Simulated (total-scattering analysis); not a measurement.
# A liquid mixture of ethanol and H₂O: structure factor

666 atoms of a liquid mixture of ethanol and H₂O at 300 K were simulated by classical molecular dynamics, MMFF94 bonds, angles, torsions, charges and radii (Halgren, J. Comput. Chem. 17, 490 (1996)) in harmonic and 12-6 forms; SPC/E water (Berendsen, Grigera and Straatsma, J. Phys. Chem. 91, 6269 (1987)). The density is 0.95 g/cm³, the mean pressure −0.1 GPa at fixed volume. All curves are averages over 8.0 ps.

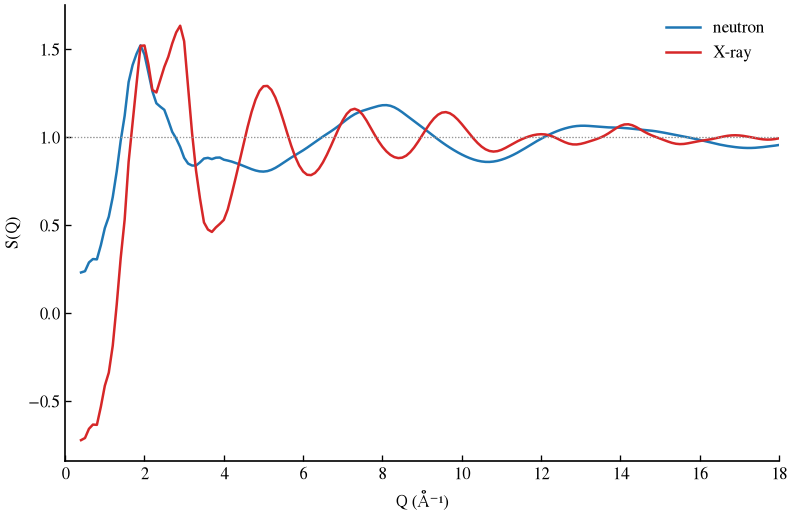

The X-ray curve is highest at Q = 2.90 Å⁻¹ (S ≈ 1.6), the neutron curve at 1.90 Å⁻¹ (S ≈ 1.5). The two differ because they weigh the pairs of atoms differently: O–O counts for 48 % with X-rays (at Q = 0, by the numbers of electrons) and 6 % with neutrons, H–H for 4 % and 48 %. For neutrons all hydrogen is taken as deuterium. The first clear peak of the X-ray curve, at 1.95 Å⁻¹, stands for a repeat length of 2π/Q = 3.22 Å. S(Q) may fall below zero in this (Faber–Ziman) form, because a smooth part from the difference between the atoms, ⟨f²⟩ − ⟨f⟩², is taken off first.

Measured cost: 2.2 min on 1 thread of Arm Neoverse V1, shared host (LAMMPS, dynamics of 48300 steps in all, H74C6O31, 666 atoms).

[The MMFF94 radii named for the starting cell were scaled by 0.96; in molecules described by MMFF94, hydrogen bound to N, O or S took a small fixed 12-6 site in their place.]
